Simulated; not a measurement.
# Relaxation around Ga on the Si site in SiO₂

Ga on the Si site in SiO₂, a crystal with space group P3₁21: charge state −1, in a supercell of 72 atoms. The atoms were relaxed with PBE.

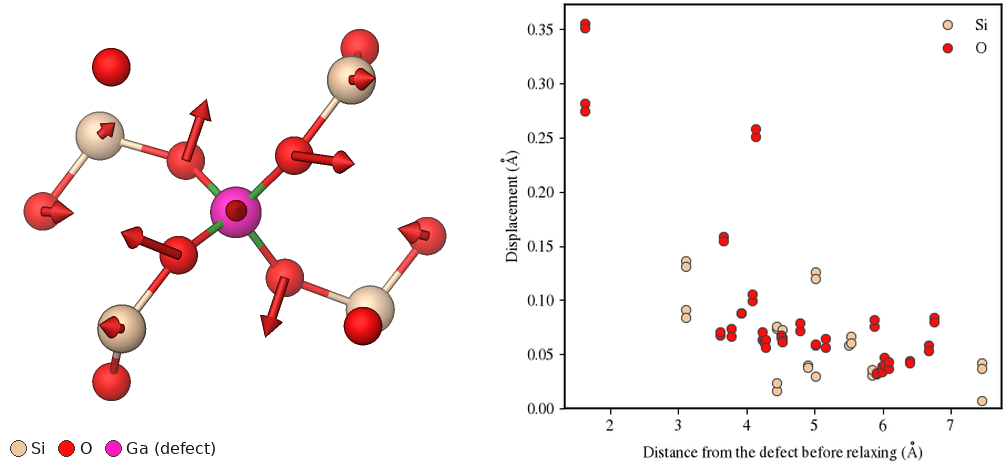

Left: the surroundings of the defect before relaxing, with arrows 4 times as long as the displacements. Right: how far each other atom moves.

The nearest neighbours of the Ga atom are four O. Their distance from it grows from 1.63 to 1.83 Å on average. Most of their motion is sideways. Ga itself leaves the site's centre by 0.13 Å. The largest displacement of another atom is 0.36 Å; beyond 5.0 Å, half the shortest distance between a defect and its periodic image, no atom moves by more than 0.09 Å.

Cost of the run (relaxation of atoms, PBE, GaSi23O48, 72 atoms, charge -1, k-mesh 1×1×1, cutoff 420 eV): 44 s of wall time on 4 threads of Arm Neoverse V1, shared host.
